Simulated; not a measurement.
# Electron bands of Bi₂Te₃

Tellurobismuthite (Bi₂Te₃), trigonal, space group R3̄m (No. 166), with a = 4.384 Å and c = 30.345 Å. The plot shows bands calculated with the PBE functional (a plane-wave cutoff of 420 eV and 6 × 6 × 6 k-points). Dots are the computed points. Zero is the top of the valence band.

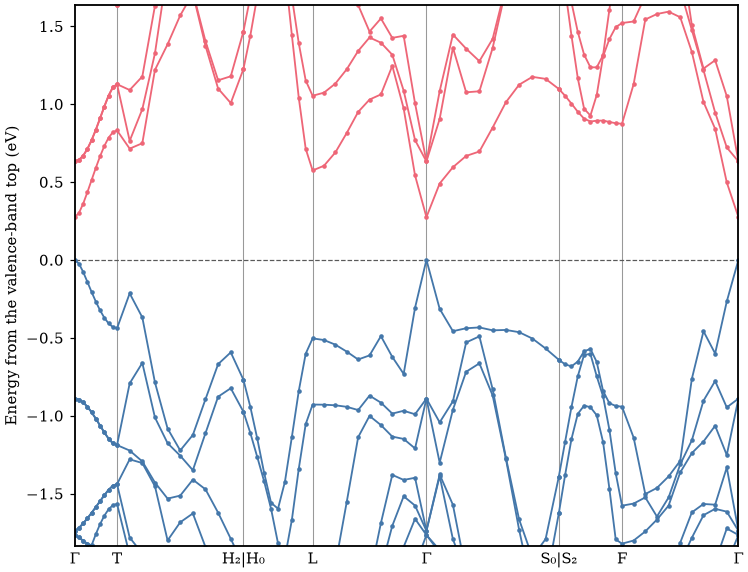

Both band edges lie at Γ on this path. The gap is 0.27 eV and direct on this path, to within 0.01 eV. The run leaves out spin–orbit coupling, which for Bi and Te splits and shifts bands noticeably.

Run time: 15 s on 1 × NVIDIA H100 80GB HBM3 (shared by up to 6 runs) with 3 threads of AMD EPYC 7R13 (Zen 3), shared host (SCF and bands, PBE, Bi2Te3, 5 atoms, k-mesh 6×6×6, cutoff 420 eV).
